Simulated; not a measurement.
## Charge state −1 of V_B-H2 in BP (F-43m)

Aim: the structure, spin and electronic states of V_B-H2 in BP (F-43m) with charge −1. The model is a cell of 64 host atoms with 1 B taken out and 2 H put in.

Main program and level: unnamed code; plane-wave PAW DFT, LDA; relaxation and single points of a defect supercell at fixed charge in a uniform background.

## Step 1: The starting structure

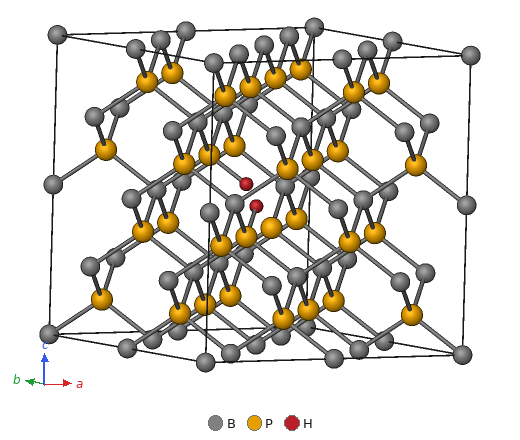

Start, viewed slightly off an axis; boron grey, phosphorus orange, hydrogen red. Bonds to atoms that aren't drawn are left out. Some periodic images of atoms are drawn too.

The cell holds 65 atoms: 31 B, 32 P and 2 H. Its edges and angles: a = 8.981 Å, b = 8.981 Å, c = 8.981 Å, α = 90.0°, β = 90.0°, γ = 90.0°. It derives from BP (space group F-43m). Nearest the centre at fractional (0.500, 0.500, 0.500): H64 at 0.52 Å, H65 at 0.52 Å, P53 at 1.94 Å, P8 at 1.94 Å, P31 at 1.94 Å, P46 at 1.94 Å, B19 at 3.18 Å, B27 at 3.18 Å. The cell carries charge −1.

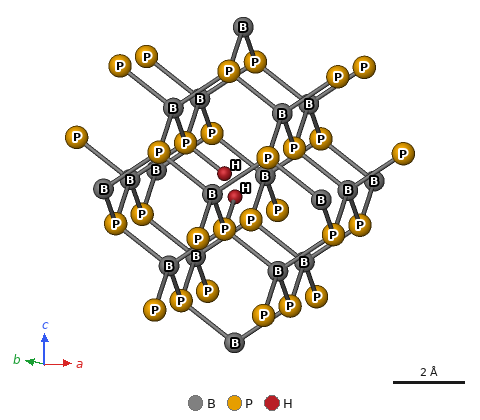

The atoms within 5 Å of the centre.

Screening for the image-charge correction: ε∞ = 9.30, ε0 = 9.45, computed on the host (DFPT, PBEsol, on the LDA cell), and a cell off the functional's own equilibrium shifts the ionic part.

The cell's shortest repeat is 9.0 Å.

## Step 2: Geometry, LDA

Random displacements of about 0.05 Å break the site symmetry at the start, so that the relaxation can reach a distorted minimum if there is one. Forces are taken at the zone centre alone. The cell holds 1 electron more than the neutral one, with a uniform background that keeps it neutral on the whole.

Contents of qm1.relax_smeared/input.yaml:

```yaml
crystal:
  lattice:
    - [8.98063008, 0.0, 0.0]
    - [0.0, 0.0, -8.98063008]
    - [0.0, 8.98063008, 0.0]
  atoms:
    - { symbol: B, position: [0.0, 0.0, 0.0] }
    - { symbol: B, position: [0.0, 0.25, 0.25] }
    - { symbol: B, position: [0.25, 0.0, 0.25] }
    - { symbol: B, position: [0.25, 0.25, 0.0] }
    - { symbol: P, position: [0.125, 0.125, 0.375] }
    - { symbol: P, position: [0.125, 0.375, 0.125] }
    - { symbol: P, position: [0.375, 0.125, 0.125] }
    - { symbol: P, position: [0.375, 0.375, 0.375] }
    - { symbol: B, position: [0.0, 0.0, 0.5] }
    - { symbol: B, position: [0.0, 0.25, 0.75] }
    - { symbol: B, position: [0.25, 0.0, 0.75] }
    - { symbol: B, position: [0.25, 0.25, 0.5] }
    - { symbol: P, position: [0.125, 0.125, 0.875] }
    - { symbol: P, position: [0.125, 0.375, 0.625] }
    - { symbol: P, position: [0.375, 0.125, 0.625] }
    - { symbol: P, position: [0.375, 0.375, 0.875] }
    - { symbol: B, position: [0.0, 0.5, 0.0] }
    - { symbol: B, position: [0.0, 0.75, 0.25] }
    - { symbol: B, position: [0.25, 0.5, 0.25] }
    - { symbol: B, position: [0.25, 0.75, 0.0] }
    - { symbol: P, position: [0.125, 0.625, 0.375] }
    - { symbol: P, position: [0.125, 0.875, 0.125] }
    - { symbol: P, position: [0.375, 0.625, 0.125] }
    - { symbol: P, position: [0.375, 0.875, 0.375] }
    - { symbol: B, position: [0.0, 0.5, 0.5] }
    - { symbol: B, position: [0.0, 0.75, 0.75] }
    - { symbol: B, position: [0.25, 0.5, 0.75] }
    - { symbol: B, position: [0.25, 0.75, 0.5] }
    - { symbol: P, position: [0.125, 0.625, 0.875] }
    - { symbol: P, position: [0.125, 0.875, 0.625] }
    - { symbol: P, position: [0.375, 0.625, 0.625] }
    - { symbol: P, position: [0.375, 0.875, 0.875] }
    - { symbol: B, position: [0.5, 0.0, 0.0] }
    - { symbol: B, position: [0.5, 0.25, 0.25] }
    - { symbol: B, position: [0.75, 0.0, 0.25] }
    - { symbol: B, position: [0.75, 0.25, 0.0] }
    - { symbol: P, position: [0.625, 0.125, 0.375] }
    - { symbol: P, position: [0.625, 0.375, 0.125] }
    - { symbol: P, position: [0.875, 0.125, 0.125] }
    - { symbol: P, position: [0.875, 0.375, 0.375] }
    - { symbol: B, position: [0.5, 0.0, 0.5] }
    - { symbol: B, position: [0.5, 0.25, 0.75] }
    - { symbol: B, position: [0.75, 0.0, 0.75] }
    - { symbol: B, position: [0.75, 0.25, 0.5] }
    - { symbol: P, position: [0.625, 0.125, 0.875] }
    - { symbol: P, position: [0.625, 0.375, 0.625] }
    - { symbol: P, position: [0.875, 0.125, 0.625] }
    - { symbol: P, position: [0.875, 0.375, 0.875] }
    - { symbol: B, position: [0.5, 0.5, 0.0] }
    - { symbol: B, position: [0.5, 0.75, 0.25] }
    - { symbol: B, position: [0.75, 0.5, 0.25] }
    - { symbol: B, position: [0.75, 0.75, 0.0] }
    - { symbol: P, position: [0.625, 0.625, 0.375] }
    - { symbol: P, position: [0.625, 0.875, 0.125] }
    - { symbol: P, position: [0.875, 0.625, 0.125] }
    - { symbol: P, position: [0.875, 0.875, 0.375] }
    - { symbol: B, position: [0.5, 0.75, 0.75] }
    - { symbol: B, position: [0.75, 0.5, 0.75] }
    - { symbol: B, position: [0.75, 0.75, 0.5] }
    - { symbol: P, position: [0.625, 0.625, 0.875] }
    - { symbol: P, position: [0.625, 0.875, 0.625] }
    - { symbol: P, position: [0.875, 0.625, 0.625] }
    - { symbol: P, position: [0.875, 0.875, 0.875] }
    - { symbol: H, position: [0.466325, 0.466325, 0.466325] }
    - { symbol: H, position: [0.466325, 0.533675, 0.533675] }
  host:
    repeats: [2, 2, 2]
    atoms:
      - { symbol: B, position: [0.0, 0.0, 0.0] }
      - { symbol: B, position: [0.0, 0.5, 0.5] }
      # ... 6 more atoms of the perfect host
total_charge: -1
basis:
  ecutwfc: 420
  xc_grid: 2
hamiltonian:
  xc: lda
kpoints:
  mp_grid: { grid: [1, 1, 1] }
scf:
  occupations: { method: fermi_dirac, width: 0.01 }
  max_iter: 60
output:
  forces: true
  charged_corrections:
    epsilon: 9.3
    static_epsilon: 9.45
    defect_position: [0.5, 0.5, 0.5]
relax:
  f_tol: 0.01
  max_steps: 80
  random_displacement: { amplitude: 0.05, seed: 9891 }
checkpoint:
  write: "../qm1.relax_smeared.run"
  compress: false
  write_wavefunctions: true
  write_every: 100000
```

The run is started by

```
$ dft run input.yaml --threads 4 --pin off --max-ram 7536MiB --backend cpu --events-out ev --progress --plain --runs-dir out
```

Numbers of over 12 decimals in the logs are rounded to 6 here.

What it wrote:

```text
[... repeated set-up lines and file paths are left out, and long positions are rounded to six places ...]
Engine: dft, aarch64-unknown-linux-gnu
Pseudopotentials: kind: paw
Pseudopotential: B, paw, valence charge 3, recommended cutoff 420 eV (normal), B.paw
Pseudopotential: P, paw, valence charge 5, recommended cutoff 420 eV (normal), P.paw
Pseudopotential: H, paw, valence charge 1, recommended cutoff 420 eV (normal), H.paw
Functional definition: SPW92
  exchange = slater_x
  correlation = pw_c
Crystal: 65 atoms, lattice volume = 724.303 Å³
Basis set: ecut = 420 eV, 14147 PW (Γ), exchange–correlation on 128×128×128 points (8 copies of the dense FFT grid, shifted against one another)
Bands: 193, of which v1, the nominal top of the filled ones, is band 128 counted from 1 (127 counted from 0)
Symmetry: 1 space group operations
k-points: 1
Non-local potential: B, projectors of the file, l = 0: 2, l = 1: 2, l = 2: 1
Non-local potential: P, projectors of the file, l = 0: 2, l = 1: 2, l = 2: 2
Non-local potential: H, projectors of the file, l = 0: 2, l = 1: 1
PAW form: soft (Blöchl's): semilocal exchange-correlation on the pseudo side does not see the compensation charge
PAW frozen core: B, regenerated for the run's functional, and the local potential with it (the file was generated under x = pbe(κ = 0.804, μ = 0.219515), c = pbe(β = 0.066725))
PAW frozen core: P, regenerated for the run's functional, and the local potential with it (the file was generated under x = pbe(κ = 0.804, μ = 0.219515), c = pbe(β = 0.066725))
PAW one-centre angular grid: B, 110 points (default); XC on 64 Gauss nodes
PAW one-centre angular grid: P, 110 points (default); XC on 64 Gauss nodes
PAW one-centre angular grid: H, 110 points (default); XC on 64 Gauss nodes
Initial density: superposition of atomic densities (neutral atoms scaled as one to the charged cell's electrons: chi_scale 0, normalization atom), corrected by the library's trained network
Initial wavefunctions: pseudopotential atomic-orbital guess
Functional: x = slater, c = lda
SCF iter   1: F=—  HF=-27910.654204 eV  |F-HF|=—  |Δ(HF+E_count)|=         —  Δρ=6.30e-3  dr2=4.82e-1  ethr=1.77e-3  ⟨swp⟩=8.0  Hψ=974  notcnv=0  defer=32
preconditioner: auto → Resta (q_TF=auto, 2.294 Å⁻¹)  ε∞=5.2  [insulator: Δε(μ)=0.468 eV  Ē_g=10.833 eV  σ=0.010 eV  W_gap=1.00  n_scr=146 (ndim 8)  ℏωp=22.1 eV  f_vac=0.000  D(μ)=0.00/eV (n_scr^D=0)  ε∞_Penn≈5.2]
SCF iter   2: F=—  HF=-27910.532125 eV  |F-HF|=—  |Δ(HF+E_count)|=   1.22e-1  Δρ=3.18e-3  dr2=8.33e-2  ethr=1.88e-4  ⟨swp⟩=2.0  Hψ=233  notcnv=0  defer=59
SCF iter   3: F=—  HF=-27910.505889 eV  |F-HF|=—  |Δ(HF+E_count)|=   2.62e-2  Δρ=6.33e-4  dr2=2.32e-3  ethr=3.25e-5  ⟨swp⟩=2.0  Hψ=238  notcnv=0  defer=59
SCF iter   4: F=—  HF=-27910.505990 eV  |F-HF|=—  |Δ(HF+E_count)|=   1.01e-4  Δρ=1.22e-4  dr2=1.24e-4  ethr=9.05e-7  ⟨swp⟩=2.0  Hψ=255  notcnv=0  defer=59
SCF iter   5: F=—  HF=-27910.505971 eV  |F-HF|=—  |Δ(HF+E_count)|=   1.87e-5  Δρ=3.08e-5  dr2=1.02e-5  ethr=4.84e-8  ⟨swp⟩=3.0  Hψ=321  notcnv=0  defer=59
SCF iter   6: F=-27910.505969 eV  HF=-27910.505970 eV  |F-HF|=5.25e-7  |Δ(HF+E_count)|=   1.24e-6  Δρ=8.27e-6  dr2=8.42e-7  ethr=9.77e-10  ⟨swp⟩=5.0  Hψ=541  notcnv=0
SCF 1 converged in 6 iterations: F = -27910.505969 eV  dr2 = 8.42e-7
  greatest PAW one-centre occupation: 0.779 electrons in one spin orbital (limit 2), on the P atom at site 7 (counted from 0), in its partial waves of l = 0
relax step   1: F+E_penalty+E_count = -27910.50596934 eV  Δ(F+E_penalty+E_count) = +0.000e0 eV  max|allowed force component| = 4.142e0 eV/Å  Δτ_max = 0.0000 Å  (6 SCF iters, dr2 threshold 2.50e-6 eV, accepted)
[... the SCF cycles and remarks between the steps are left out from here to the last step ...]
relax step   2: F+E_penalty+E_count = -27912.98272038 eV  Δ(F+E_penalty+E_count) = -2.477e0 eV  max|allowed force component| = 1.707e0 eV/Å  Δτ_max = 0.1947 Å  (5 SCF iters, dr2 threshold 1.00e-4 eV, accepted)
relax step   3: F+E_penalty+E_count = -27913.69256826 eV  Δ(F+E_penalty+E_count) = -7.098e-1 eV  max|allowed force component| = 7.007e-1 eV/Å  Δτ_max = 0.1598 Å  (5 SCF iters, dr2 threshold 1.00e-4 eV, accepted)
relax step   4: F+E_penalty+E_count = -27913.81543953 eV  Δ(F+E_penalty+E_count) = -1.229e-1 eV  max|allowed force component| = 3.362e-1 eV/Å  Δτ_max = 0.2000 Å  (5 SCF iters, dr2 threshold 8.28e-5 eV, accepted)
relax step   5: F+E_penalty+E_count = -27913.84582598 eV  Δ(F+E_penalty+E_count) = -3.039e-2 eV  max|allowed force component| = 2.083e-1 eV/Å  Δτ_max = 0.1154 Å  (5 SCF iters, dr2 threshold 1.91e-5 eV, accepted)
relax step   6: F+E_penalty+E_count = -27913.85423569 eV  Δ(F+E_penalty+E_count) = -8.410e-3 eV  max|allowed force component| = 3.075e-2 eV/Å  Δτ_max = 0.0284 Å  (4 SCF iters, dr2 threshold 9.99e-6 eV, accepted)
relax step   7: F+E_penalty+E_count = -27913.85477993 eV  Δ(F+E_penalty+E_count) = -5.442e-4 eV  max|allowed force component| = 1.683e-2 eV/Å  Δτ_max = 0.0052 Å  (4 SCF iters, accepted)
SCF iter   1: F=—  HF=-27913.854502 eV  |F-HF|=—  |Δ(HF+E_count)|=         —  Δρ=2.97e-4  dr2=5.48e-4  ethr=2.16e-6  ⟨swp⟩=5.0  Hψ=455  notcnv=0  defer=59
SCF iter   2: F=—  HF=-27913.854397 eV  |F-HF|=—  |Δ(HF+E_count)|=   1.04e-4  Δρ=1.53e-4  dr2=1.09e-4  ethr=2.14e-7  ⟨swp⟩=2.0  Hψ=227  notcnv=0  defer=59
SCF iter   3: F=—  HF=-27913.854373 eV  |F-HF|=—  |Δ(HF+E_count)|=   2.41e-5  Δρ=2.68e-5  dr2=5.51e-6  ethr=4.27e-8  ⟨swp⟩=2.0  Hψ=218  notcnv=0  defer=59
SCF iter   4: F=—  HF=-27913.855032 eV  |F-HF|=—  |Δ(HF+E_count)|=   6.58e-4  Δρ=4.84e-6  dr2=1.40e-7  ethr=2.15e-9  ⟨swp⟩=2.0  Hψ=231  notcnv=0  defer=59
SCF iter   5: F=-27913.855031 eV  HF=-27913.855032 eV  |F-HF|=5.92e-9  |Δ(HF+E_count)|=  3.20e-10  Δρ=1.15e-6  dr2=1.24e-8  ethr=3.91e-11  ⟨swp⟩=5.0  Hψ=503  notcnv=0
SCF 8 converged in 5 iterations: F = -27913.855031 eV  dr2 = 1.24e-8
relax step   8: F+E_penalty+E_count = -27913.85503150 eV  Δ(F+E_penalty+E_count) = -2.516e-4 eV  max|allowed force component| = 8.262e-3 eV/Å  Δτ_max = 0.0096 Å  (5 SCF iters, accepted)
NSCF: frozen V_eff on 1 k-points
the band table was solved once a step of the walk had ended and its energy, with any forces and stress, was formed, with the checks that follow a solve (1093 applications of the Hamiltonian). They found nothing against the state; [...]
SCF converged after 5 iterations
Free energy (F): -27913.855031 eV
Harris-Foulkes:  -27913.855032 eV  (|F-HF|=5.92e-9)
Internal energy: -27913.855031 eV  (E = F + TS)
E sigma→0 (E₀):  -27913.855031 eV
Fermi energy:    10.305798 eV
--- Per-component energies (eV) ---
  E_band       = 742.316099
  E_kinetic    = 3986.962949
  E_local      = -2243.534554  (includes V_loc(G=0)·N_el)
  E_nonlocal   = 1500.109419
  E_hartree    = 556.671895
  E_xc         = -3040.483898
  E_vxc        = -3245.895532  (∫ρ·V_xc dr)
  E_paw        = -19539.150722  (= ΣΔE_a)
  E_vpaw       = -368.667943  (= ΣTr[D̂ρ^β])
  E_aug_tail   = -0.002326  (compensation charges beyond the density's cutoff)
  E_ewald      = -9139.603904
  E_core_change = 5.176111  (= ΣΔE_core)
  E_smearing   = -0.000000  (= −TS)
  E_closure    = -0.000000  (closes the sum)
  E_deformation_potential = -16.663039  (in the stress; not in F)
  Σ components = -27913.855031   (vs F -27913.855031, Δ=0.00e0)
--- Forces (eV/Å), atoms counted from 1 ---
  atom   1  B      0.00113091    -0.00017394     0.00007239
  atom   2  B     -0.00026336    -0.00077781     0.00058910
  [... 5 atoms left out ...]
  atom   8  P      0.00687016     0.00607193    -0.00159770
  [... 10 atoms left out ...]
  atom  19  B     -0.00134094    -0.00111993    -0.00030509
  [... 7 atoms left out ...]
  atom  27  B     -0.00275116     0.00375737     0.00003123
  [... 3 atoms left out ...]
  atom  31  P      0.00714022    -0.00047145     0.00544017
  [... 10 atoms left out ...]
  atom  42  B      0.00659764     0.00692519     0.00642661
  [... 1 atom left out ...]
  atom  44  B      0.00167884     0.00037690     0.00139130
  [... 1 atom left out ...]
  atom  46  P     -0.00487124    -0.00322004    -0.00152069
  [... 6 atoms left out ...]
  atom  53  P     -0.00461899    -0.00206857    -0.00413957
  [... 10 atoms left out ...]
  atom  64  H     -0.00202389    -0.00228561     0.00321840
  atom  65  H     -0.00162357     0.00376809    -0.00090919
  max |Σ_I F_I| component: 2.33e-5 eV/Å
--- Charged-cell corrections in eV (Makov–Payne, q = -1.000 e, ε = 9.450) ---
  F (periodic)     = -27913.855031  (uncorrected; the corrections below are reported, never added to it)
  E_corr1          = +0.240707  (monopole, q²α_M/2εL)
  F Makov-Payne    = -27913.614325  (F + E_corr1; no measured alignment; for a localised charge, not one spread in a band: unchecked)
  no potential alignment in this run, which stands beside a crystal: run the host's input off dft write-host-input, and read the two finished runs by dft place-levels (neither reads a slab, a wire or a sheet, whose cell leaves a vacuum)
--- Band table (eV) ---
  k-point 0: bands = ["-6.2812", "-4.8460", "-4.8012", "-4.7942", [... 185 left out ...] "16.0510", "16.0924", "16.1196", "16.1420"]
--- Relaxed structure (8 steps of the walk, 8 accepted, 0 SCFs on fresh bases) ---
  F+E_penalty+E_count = -27913.85503150 eV   max|allowed force component| = 8.262e-3 eV/Å
  atoms:
    - { symbol: B, position: [-0.000417, 0.001470, -0.000997] }
    - { symbol: B, position: [-0.000885, 0.252156, 0.248803] }
    [... 5 atoms left out ...]
    - { symbol: P, position: [0.367840, 0.363466, 0.366986] }
    [... 10 atoms left out ...]
    - { symbol: B, position: [0.250377, 0.500586, 0.249671] }
    [... 7 atoms left out ...]
    - { symbol: B, position: [0.246683, 0.500602, 0.752614] }
    [... 3 atoms left out ...]
    - { symbol: P, position: [0.367660, 0.633788, 0.637044] }
    [... 10 atoms left out ...]
    - { symbol: B, position: [0.500183, 0.251758, 0.748725] }
    [... 1 atom left out ...]
    - { symbol: B, position: [0.750550, 0.249916, 0.500590] }
    [... 1 atom left out ...]
    - { symbol: P, position: [0.626709, 0.375213, 0.625151] }
    [... 6 atoms left out ...]
    - { symbol: P, position: [0.631818, 0.634434, 0.365917] }
    [... 10 atoms left out ...]
    - { symbol: H, position: [0.481374, 0.416309, 0.469004] }
    - { symbol: H, position: [0.480763, 0.533048, 0.582613] }
```

The job ended after 21 s (4 threads of Arm Neoverse V1, shared host; peak memory 0.71 GiB; 74 s of CPU time).

Step by step:

| step | energy less that of the first step (eV) | largest force component (eV/Å) |
| --- | --- | --- |
| 1 | 0.0000 | 4.1423 |
| 2 | -2.4768 | 1.7069 |
| 3 | -3.1866 | 0.7007 |
| 4 | -3.3095 | 0.3362 |
| 5 | -3.3399 | 0.2083 |
| 6 | -3.3483 | 0.0307 |
| 7 | -3.3488 | 0.0168 |
| 8 | -3.3491 | 0.0083 |

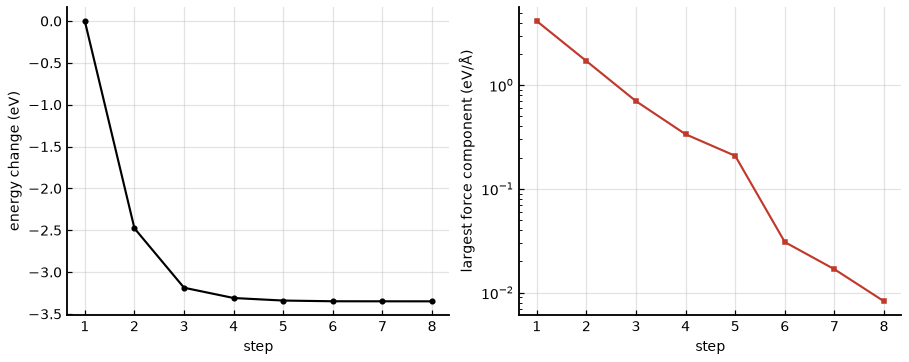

Energy and largest force along the relaxation.

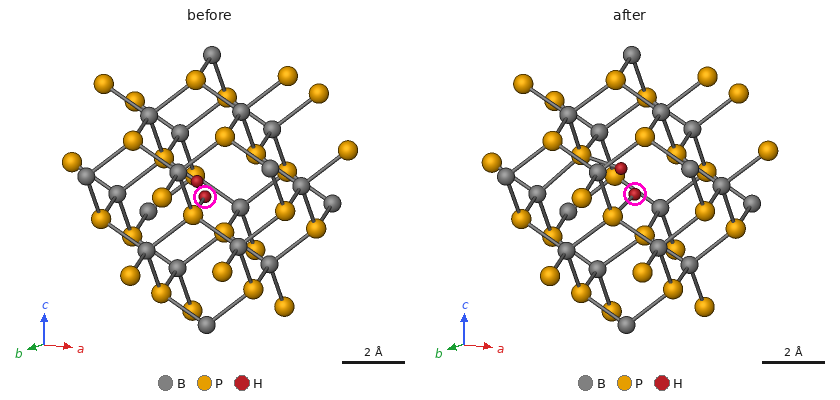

Before and after: the atoms that start within 5 Å of the centre. H64, which moves most, is ringed if it is among them.

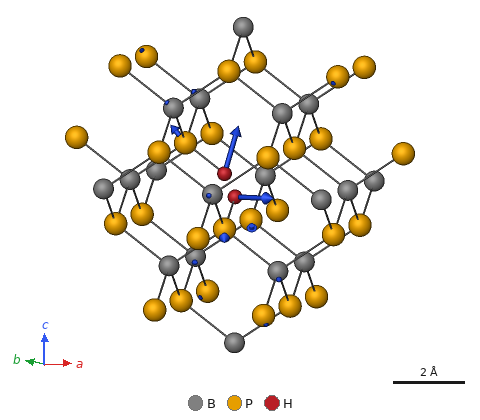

Displacements in the relaxation from the typed sites near the centre, exaggerated, the mean shift taken out; the longest in the cell stands for 0.47 Å.

The atoms that moved most (Å, from the sites as typed, ahead of the random displacement, the mean shift of all atoms taken out):

| atom | dx | dy | dz | length |
| --- | --- | --- | --- | --- |
| H64 | 0.135 | 0.023 | 0.453 | 0.473 |
| H65 | 0.129 | 0.439 | 0.009 | 0.457 |
| P31 | -0.066 | 0.107 | -0.076 | 0.147 |
| P8 | -0.065 | -0.073 | 0.107 | 0.145 |
| P53 | 0.061 | -0.082 | -0.081 | 0.131 |
| B57 | -0.013 | 0.034 | -0.042 | 0.055 |
| B34 | -0.013 | -0.041 | 0.034 | 0.055 |
| B50 | 0.015 | -0.030 | -0.030 | 0.045 |

The largest force component ends at 0.0083 eV/Å, within the tolerance of 0.01 eV/Å. The energy fell by 3.35 eV, counted from the randomly displaced start.

Neighbours of the ideal centre at the end:

| atom | distance (Å) |
| --- | --- |
| H65 | 0.818 |
| H64 | 0.819 |
| P46 | 1.953 |
| P53 | 2.076 |
| P8 | 2.083 |
| P31 | 2.091 |
| B42 | 3.156 |
| B19 | 3.175 |
| B44 | 3.179 |
| B28 | 3.179 |
| B58 | 3.181 |
| B51 | 3.193 |
| B59 | 3.195 |
| B12 | 3.211 |
| B27 | 3.213 |
| B50 | 3.219 |

Neighbours of the added atoms: H64: P8 1.45, H65 1.46, P46 1.95 Å; H65: P31 1.45, H64 1.46, P46 1.97 Å.

[end of part 1 of 2]

[Logs are printed without paths, hosts, clocks, repeated set-up lines and the standing remarks that a program may print on its own settings, such as how far it seeks lower states.]

[Hosts, paths, dates, database ids (printed as entryN), source tags and the programs' standing remarks are cut or masked in the printed files.]

[A defect's name tells the site on which it was built; relaxed atoms can leave that site.]

[For some hosts the program warned that the k-mesh of the response run may be too coarse for force constants and the static dielectric constant; such warnings are not shown here.]
